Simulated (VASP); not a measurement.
# Density of states of Ni₃Si

Ni₃Si (space group Pm3̄m, No. 221), a = 3.487 Å. A rev-vdW-DF2 calculation by VASP (10 × 10 × 10 k-points). The cell was relaxed with rev-vdW-DF2. Zero is the Fermi level.

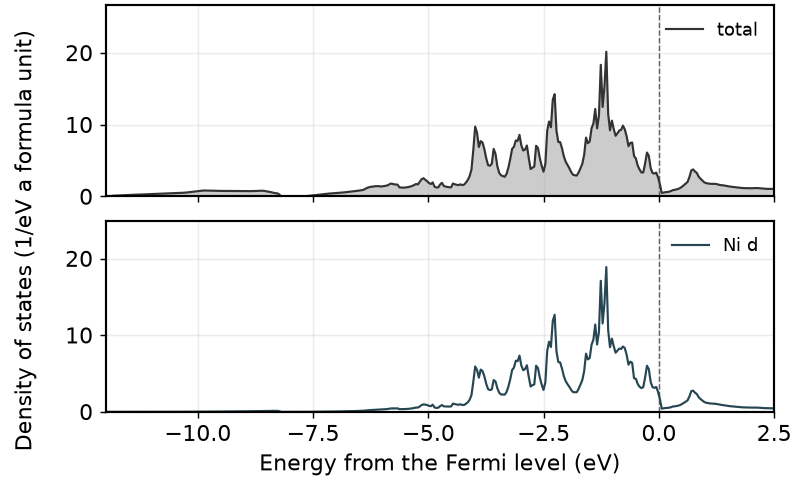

At the Fermi level there are 2.2 states per eV and formula unit; within 0.3 eV of it the states are almost all Ni d. That is little beside the 7.3 that the 2 eV below average. Free of electron–phonon enhancement, the electronic heat capacity that goes with it has γ = 5.2 mJ/(mol K²). The filled states reach without a break from zero down to about −7.6 eV and hold 32 electrons a formula unit; taken together they are mostly Ni d (about 80 %). The next group, from −11.9 to −8.2 eV, holds 2 electrons. The run allowed for magnetic moments and ended with none. The curves by orbital and the shares of the total count only what lies inside spheres round the atoms; the rest lies between them.

The run (VASP, SCF and DOS, rev-vdW-DF2, spin-polarised, SiNi3, 4 atoms, k-mesh 10×10×10, cutoff 400 eV) took 1.8 min on 2 MPI ranks of AMD EPYC 7R43 (Zen 3), shared host.
